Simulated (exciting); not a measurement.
# WN2: the N K edge from the Bethe–Salpeter equation, part 2 of 3

Aim: the N K absorption edge of WN2 with the electron–hole interaction treated explicitly, and what each term of the kernel does.

exciting sodium; X-ray absorption, core-level Bethe-Salpeter equation, exchange and statically screened direct term, Tamm-Dancoff, all-electron LAPW+lo LDA.

So far. Step 3 (A richer basis for the empty states): Against the first ground state the total energy moves by -1 meV an atom and the gap by 0.00 eV.

**4. Screening, kernels and BSE for N atom 2**

The absorber has 1 N at 1.42 Å (terminal, site symmetry 3m).

Input file input.xml:

```
<input>
  <title>WN2</title>
  <structure speciespath="." autormt="false" epslat="1.0e-5">
    <crystal>
      <basevect>5.5112194200 0.0000000000 0.0000000000</basevect>
      <basevect>-2.7556097099 4.7728560235 0.0000000000</basevect>
      <basevect>0.0000000000 0.0000000000 7.3720270807</basevect>
    </crystal>
    <species speciesfile="W.xml" rmt="1.885">
      <atom coord="0.6666666667 0.3333333333 0.5000000000"/>
    </species>
    <species speciesfile="N.xml" rmt="1.300">
      <atom coord="0.0000000000 0.0000000000 0.1817509600"/>
      <atom coord="0.0000000000 0.0000000000 0.8182490400"/>
    </species>
  </structure>
  <groundstate do="skip" xctype="LDA_PW" ngridk="6 6 4" rgkmax="7" gmaxvr="14" nempty="8" swidth="0.001" maxscl="100" epsengy="1e-5"/>
  <xs xstype="BSE" ngridk="5 5 4" ngridq="5 5 4" vkloff="0.097 0.273 0.493" rgkmax="7" nempty="22" gqmax="3" lmaxapwwf="5" lmaxemat="2" broad="0.01654" tevout="true">
    <energywindow intv="13.380 14.997" points="439"/>
    <screening screentype="full" nempty="37"/>
    <BSE xas="true" xasspecies="2" xasatom="1" xasedge="K" bsetype="singlet" nstlxas="1 18"/>
    <qpointset>
      <qpoint>0 0 0</qpoint>
    </qpointset>
    <plan>
      <doonly task="xsgeneigvec"/>
      <doonly task="writepmatxs"/>
      <doonly task="scrgeneigvec"/>
      <doonly task="scrwritepmat"/>
      <doonly task="screen"/>
      <doonly task="scrcoulint"/>
      <doonly task="exccoulint"/>
    </plan>
  </xs>
</input>
```

Input file input.xml for the last start (plan only):

```
  <plan>
    <doonly task="bse"/>
  </plan>
```

Command:

```
OMP_NUM_THREADS=1 mpirun -n 2 exciting
OMP_NUM_THREADS=2 exciting
```

Numbers of over 12 decimals in the logs are rounded to 6 here.

Log:

```text
| EXCITING SODIUM started for task xsgeneigvec ( 301)                          =
One-shot GS runs for BSE calculations
One-shot GS runs for k+qmt/2 grids
Info(xsgeneigvec): Generating eigenvectors for Q-point      1
Info(xsgeneigvec): Generation of eigenvectors finished
| EXCITING SODIUM started for task writepmatxs ( 320)                          =
Info(writepmatxs): Momentum matrix elements finished
| EXCITING SODIUM started for task scrgeneigvec ( 401)                         =
One-shot GS runs for BSE calculations
One-shot GS runs for k+qmt/2 grids
Info(xsgeneigvec): Generating eigenvectors for Q-point      1
Using screening GS parameters.
Info(xsgeneigvec): Generation of eigenvectors finished
| EXCITING SODIUM started for task scrwritepmat ( 420)                         =
Info(writepmatxs): Momentum matrix elements finished
Info(scrwritepmat): Momentum matrix elements for screening finished
| EXCITING SODIUM started for task screen ( 430)                               =
Info(screenlauncher): Calculating screening for unshifted q-grid.
Info(screenlauncher): Number of q points:      21
Info(screenlauncher): lowest (partially)  unoccupied state:     20
Info(screenlauncher): highest (partially) occupied state  :     19
Info(screenlauncher): number of occupied states considered:   19
Info(screenlauncher): number of unoccupied states considered:   38
Info(screenlauncher): Starting loop over q-points
Info(screenlauncher): Screening for unshifted q-grid finished
Info(screenlauncher): Screening finished
| EXCITING SODIUM started for task scrcoulint ( 440)                           =
Info(scrcoulintlauncher): Setting up screened Coulomb interaction matrix W.
Info(scrcoulintlauncher): Using momentum transfer vectors from list :   1 to  1
Info(scrcoulintlauncher): Calculating screened Coulomb interaction matrix W
Info(scrcoulintlauncher): Momentum transfer list index: iqmt=  1
Info(scrcoulintlauncher): Momentum transfer: vqmtl=   0.000   0.000   0.000
Info(scrcoulintlauncher): Calculating RR block of W
Info(scrcoulint): Inspecting occupations...
Info(setranges_modxs): Number of non-reduced k-points:      100
Info(setranges_modxs): Number of states considered:       42
Info(setranges_modxs): Number of (partially) occupied states:        2
Info(setranges_modxs): Highest (partially) occupied states:       19
Info(setranges_modxs): Number of (partially) unoccupied states:       23
Info(setranges_modxs): Lowest (partially) unoccupied states:       20
Info(scrcoulint): Selecting transitions...
Info(select_transitions): Inspecting transitions in the  band interval:
  lowest occupied state:   1
  highest occupied state:   2
  lowest unoccupied state:  20
  highest unoccupied state:  37
  Opening gap with a scissor of:      0.000/H      0.000/eV
Info(select_transitions): Number of participating transitions:    3600
Info(scrcoulint): Size of file SCCLI will be about     0.097525 GB
Info(scrcoulint): Using q-grid
Info(scrcoulint): Number of reduced q-points:     21
Info(scrcoulint): Number of non-reduced q-points:    100
Info(scrcoulint): Calculating W(G1,G2,qr) fourier coefficients
Info(scrcoulint): Calculating W matrix elements
Info(scrcoulintlauncher): Screened coulomb interaction finished for iqmt=   1
| EXCITING SODIUM started for task exccoulint ( 441)                           =
Info(exccoulintlauncher): Setting up exchange interaction matrix V.
Info(exccoulintlauncher): Using momentum transfer vectors from list :   1 to  1
Info(exccoulintlauncher):Calculating exchange interaction matrix V
Info(exccoulintlauncher): Momentum transfer list index: iqmt=  1
Info(exccoulintlauncher): Momentum transfer: vqmtl=   0.000   0.000   0.000
Info(exccoulintlauncher): Calculating RR block of V
Info(exccoulint): Inspecting occupations...
Info(setranges_modxs): Number of non-reduced k-points:      100
Info(setranges_modxs): Number of states considered:       42
Info(setranges_modxs): Number of (partially) occupied states:        2
Info(setranges_modxs): Highest (partially) occupied states:       19
Info(setranges_modxs): Number of (partially) unoccupied states:       23
Info(setranges_modxs): Lowest (partially) unoccupied states:       20
Info(exccoulint): Selecting transitions...
Info(select_transitions): Inspecting transitions in the  band interval:
  lowest occupied state:   1
  highest occupied state:   2
  lowest unoccupied state:  20
  highest unoccupied state:  37
  Opening gap with a scissor of:      0.000/H      0.000/eV
Info(select_transitions): Number of participating transitions:    3600
Info(exccoulint): Size of file EXCLI will be about     0.097525 GB
Info(exccoulint): Generating plane wave matrix elements for momentum transfer iqmt=   1
  Timing (in seconds)	   :     315.343
Info(exccoulint): Generating V matrix elements
Info(exccoulint): Zeroing Coulomb potential at G+qmt index:  1
Info(exccoulintlauncher): Exchange interaction finished for iqmt=   1
| EXCITING SODIUM started for task bse ( 445)                                  =
Info(bselauncher): Init time:    1.728653
Info(bselauncher): Setting up and diagonalizing BSE Hamiltonian.
Info(bselauncher): Using momentum transfer vectors from list :   1 to  1
Info(bselauncher): Distributing qmt-points over   1 processes.
Info(bselauncher): BSE type: singlet
Info(bselauncher): Momentum transfer list index: iqmt=  1
Info(bselauncher): Momentum transfer: vqmtl=   0.000   0.000   0.000
Info(bse): Inspecting occupations...
Info(setranges_modxs): Number of non-reduced k-points:      100
Info(setranges_modxs): Number of states considered:       42
Info(setranges_modxs): Number of (partially) occupied states:        2
Info(setranges_modxs): Highest (partially) occupied states:       19
Info(setranges_modxs): Number of (partially) unoccupied states:       23
Info(setranges_modxs): Lowest (partially) unoccupied states:       20
Info(select_transitions): Inspecting transitions in the  band interval:
  lowest occupied state:   1
  highest occupied state:   2
  lowest unoccupied state:  20
  highest unoccupied state:  37
  Opening gap with a scissor of:      0.000/H      0.000/eV
Info(select_transitions): Number of participating transitions:    3600
Info(bse): Selecting transitions...
Info(bse):bsegap (eV):   376.190803
Info(bse): Assembling BSE matrix
  RR/RA blocks of global BSE-Hamiltonian:
  Size of the Hamiltonian:    3600
  Number of k-points:     100
  Distributing matrix to   1 processes
  Local matrix shape   3600 x  3600
Info(bse): max local RAM needed for BSE matrices ~     0.193119 GB
Info(setup_bse_block): Setting up RR part of hamiltonian
Info(setup_bse_block): Singlet spin state
Info(bse): Diagonalizing RR Hamiltonian (TDA)
Info(bse): Invoking Lapack routine ZHEEVR
      3600 eigen solutions found in the interval:
         i1=       1 i2=    3600
Info(bse): Writing excition energies and oscillator strengths to text file.
Info(makespectrum_dist): Making spectrum using formula for coupling with time reversed AR basis.
Info(makespectrum_dist): Using formalism for vanishing momentum transfer.
Info(writederived): Writing quantities derived from the macroscopic dielectric function.
Info(bselauncher): Spectrum finished for iqmt=  1
Info(bselauncher): All done for BSE type singlet
```

Run time: 20 min. Hardware: 2 MPI ranks of Arm Neoverse V1, shared host.

Wall time by task: xsgeneigvec 22 s, writepmatxs 12 s, scrgeneigvec 20 s, scrwritepmat 5.5 s, screen 5.7 min, scrcoulint 7.4 min, exccoulint 5.3 min, bse 44 s.

The N K spectrum of N atom 2 (energy from the Kohn–Sham onset, core level to the lowest empty state found on the meshes used, 376.09 eV; the ground-state mesh sets it, and the shifted mesh has its lowest transition 0.10 eV above it; Im ε scaled to the maximum of the singlet run; cut below the end of the band set):

```csv
E (eV),isotropic,ε ⊥ c,ε ∥ c
-4.0,0.03,0.03,0.02
-3.0,0.04,0.04,0.03
-2.0,0.08,0.09,0.06
-1.0,0.23,0.29,0.12
0.0,1.00,1.24,0.52
1.0,0.62,0.65,0.58
2.0,0.66,0.67,0.64
3.0,0.61,0.58,0.68
4.0,0.53,0.28,1.03
5.0,0.83,0.36,1.78
6.0,0.47,0.21,0.99
7.0,0.25,0.12,0.49
8.0,0.23,0.19,0.32
9.0,0.28,0.32,0.21
10.0,0.32,0.37,0.23
11.0,0.31,0.36,0.21
12.0,0.19,0.21,0.15
13.0,0.19,0.18,0.21
14.0,0.10,0.10,0.10
15.0,0.10,0.10,0.10
16.0,0.19,0.17,0.21
17.0,0.19,0.16,0.24
18.0,0.18,0.15,0.26
19.0,0.21,0.20,0.21
20.0,0.18,0.17,0.21
21.0,0.14,0.11,0.20
22.0,0.10,0.07,0.17
23.0,0.06,0.06,0.07
24.0,0.07,0.07,0.08
25.0,0.12,0.12,0.12
```

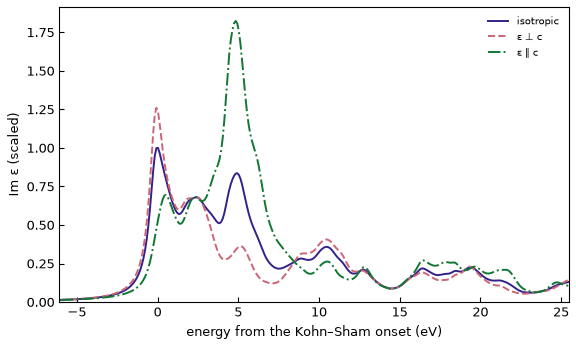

The N K edge of N atom 2.

Maxima (height): 0.0 eV (1.00), 2.4 eV (0.68), 4.9 eV (0.84), 10.5 eV (0.36), 12.8 eV (0.21), 16.5 eV (0.22) and 19.4 eV (0.23).

The Hamiltonian has 3600 rows. The lowest groups of eigenvalues and the brightest ones, on the scale above (the program counts from the shifted mesh's onset, 0.10 eV higher). Core spinors bring spin-forbidden partners, so dark means forbidden by spin or by symmetry, and the shifted mesh splits states that symmetry would keep together:

```csv
energy (eV),states within 10 meV,relative strength
-0.231,1,dark
-0.200,2,0.56
-0.144,1,1.00
-0.123,1,dark
-0.099,1,0.49
-0.050,2,0.041
4.422,1,0.78
4.777,1,0.64
5.050,1,0.47
5.344,3,0.24
```

**5. Independent particles**

input.xml: that of step 4 with these lines changed.

```diff
@@ -20,3 +20,3 @@
     <screening screentype="full" nempty="37"/>
-    <BSE xas="true" xasspecies="2" xasatom="1" xasedge="K" bsetype="singlet" nstlxas="1 18"/>
+    <BSE xas="true" xasspecies="2" xasatom="1" xasedge="K" bsetype="IP" nstlxas="1 18"/>
     <qpointset>
@@ -25,9 +25,3 @@
     <plan>
-      <doonly task="xsgeneigvec"/>
-      <doonly task="writepmatxs"/>
-      <doonly task="scrgeneigvec"/>
-      <doonly task="scrwritepmat"/>
-      <doonly task="screen"/>
-      <doonly task="scrcoulint"/>
-      <doonly task="exccoulint"/>
+      <doonly task="bse"/>
     </plan>
```

Command:

```
OMP_NUM_THREADS=2 exciting
```

Log:

```text
| EXCITING SODIUM started for task bse ( 445)                                  =
Info(bselauncher): Init time:    1.734459
Info(bselauncher): Setting up and diagonalizing BSE Hamiltonian.
Info(bselauncher): Using momentum transfer vectors from list :   1 to  1
Info(bselauncher): Distributing qmt-points over   1 processes.
Info(bselauncher): BSE type: IP
Info(bselauncher): Momentum transfer list index: iqmt=  1
Info(bselauncher): Momentum transfer: vqmtl=   0.000   0.000   0.000
Info(bse): Inspecting occupations...
Info(setranges_modxs): Number of non-reduced k-points:      100
[...]
highest unoccupied state:  37
  Opening gap with a scissor of:      0.000/H      0.000/eV
Info(select_transitions): Number of participating transitions:    3600
Info(bse): Selecting transitions...
Info(bse):bsegap (eV):   376.190803
Info(bse): IP requested, nothing much to do
Info(bse): Writing excition energies and oscillator strengths to text file.
Info(makespectrum_dist): Making spectrum using formula for coupling with time reversed AR basis.
Info(makespectrum_dist): Using formalism for vanishing momentum transfer.
Info(writederived): Writing quantities derived from the macroscopic dielectric function.
Info(bselauncher): Spectrum finished for iqmt=  1
Info(bselauncher): All done for BSE type IP
```

Wall time 3 s (2 threads).

Maxima (height): 1.1 eV (0.41), 3.6 eV (0.57), 5.9 eV (0.56), 7.3 eV (0.62) and 11.2 eV (0.47); 4 lower ones aren't listed. The spectrum differs from the singlet run by 57 % r.m.s. The highest maximum lies at 7.3 eV (0.62), against 0.0 eV (1.00).

**6. Exchange alone**

input.xml: that of step 5 with these lines changed.

```diff
@@ -20,3 +20,3 @@
     <screening screentype="full" nempty="37"/>
-    <BSE xas="true" xasspecies="2" xasatom="1" xasedge="K" bsetype="IP" nstlxas="1 18"/>
+    <BSE xas="true" xasspecies="2" xasatom="1" xasedge="K" bsetype="RPA" nstlxas="1 18"/>
     <qpointset>
```

Command:

```
OMP_NUM_THREADS=2 exciting
```

Log:

```text
| EXCITING SODIUM started for task bse ( 445)                                  =
Info(bselauncher): Init time:    1.724202
Info(bselauncher): Setting up and diagonalizing BSE Hamiltonian.
Info(bselauncher): Using momentum transfer vectors from list :   1 to  1
Info(bselauncher): Distributing qmt-points over   1 processes.
Info(bselauncher): BSE type: RPA
Info(bselauncher): Momentum transfer list index: iqmt=  1
Info(bselauncher): Momentum transfer: vqmtl=   0.000   0.000   0.000
Info(bse): Inspecting occupations...
Info(setranges_modxs): Number of non-reduced k-points:      100
[...]
Info(setup_bse_block): Setting up RR part of hamiltonian
Info(setup_bse_block): Using RPA approximation
Info(bse): Diagonalizing RR Hamiltonian (TDA)
Info(bse): Invoking Lapack routine ZHEEVR
      3600 eigen solutions found in the interval:
         i1=       1 i2=    3600
Info(bse): Writing excition energies and oscillator strengths to text file.
Info(makespectrum_dist): Making spectrum using formula for coupling with time reversed AR basis.
Info(makespectrum_dist): Using formalism for vanishing momentum transfer.
Info(writederived): Writing quantities derived from the macroscopic dielectric function.
Info(bselauncher): Spectrum finished for iqmt=  1
Info(bselauncher): All done for BSE type RPA
```

It took 44 s on 2 threads.

Maxima (height): 1.1 eV (0.37), 3.6 eV (0.55), 5.9 eV (0.53), 7.9 eV (0.59) and 11.2 eV (0.48); 4 lower ones aren't listed. Against the independent-particle run the r.m.s. difference is 7 %. The highest maximum lies at 7.9 eV (0.59), against 7.3 eV (0.62).

**7. Direct term alone**

input.xml: that of step 6 with these lines changed.

```diff
@@ -20,3 +20,3 @@
     <screening screentype="full" nempty="37"/>
-    <BSE xas="true" xasspecies="2" xasatom="1" xasedge="K" bsetype="RPA" nstlxas="1 18"/>
+    <BSE xas="true" xasspecies="2" xasatom="1" xasedge="K" bsetype="triplet" nstlxas="1 18"/>
     <qpointset>
```

Command:

```
OMP_NUM_THREADS=2 exciting
```

Log:

```text
| EXCITING SODIUM started for task bse ( 445)                                  =
Info(bselauncher): Init time:    1.723381
Info(bselauncher): Setting up and diagonalizing BSE Hamiltonian.
Info(bselauncher): Using momentum transfer vectors from list :   1 to  1
Info(bselauncher): Distributing qmt-points over   1 processes.
Info(bselauncher): BSE type: triplet
Info(bselauncher): Momentum transfer list index: iqmt=  1
Info(bselauncher): Momentum transfer: vqmtl=   0.000   0.000   0.000
Info(bse): Inspecting occupations...
[...]
Info(setup_bse_block): Setting up RR part of hamiltonian
Info(setup_bse_block): Triplet spin state
Info(bse): Diagonalizing RR Hamiltonian (TDA)
Info(bse): Invoking Lapack routine ZHEEVR
      3600 eigen solutions found in the interval:
         i1=       1 i2=    3600
Info(bse): Writing excition energies and oscillator strengths to text file.
Info(makespectrum_dist): Making spectrum using formula for coupling with time reversed AR basis.
Info(makespectrum_dist): Using formalism for vanishing momentum transfer.
Info(writederived): Writing quantities derived from the macroscopic dielectric function.
Info(bselauncher): Spectrum finished for iqmt=  1
Info(bselauncher): All done for BSE type triplet
```

Elapsed: 50 s, on 2 threads.

Maxima (height): -0.1 eV (1.12), 2.3 eV (0.70), 4.6 eV (0.81), 10.5 eV (0.34) and 19.4 eV (0.22); 2 lower ones aren't listed. The spectrum differs from the singlet run by 9 % r.m.s. The highest maximum lies at -0.1 eV (1.12), against 0.0 eV (1.00).

(Part 2 of 3 ends here.)

[Banner, clock and machine lines of the logs are left out without a mark of their own.]

[Logs are printed without paths, hosts, clocks, repeated set-up lines and the standing remarks that a program may print on its own settings, such as how far it seeks lower states.]

[Hosts, paths, dates, database ids (printed as entryN), source tags and the programs' standing remarks are cut or masked in the printed files.]
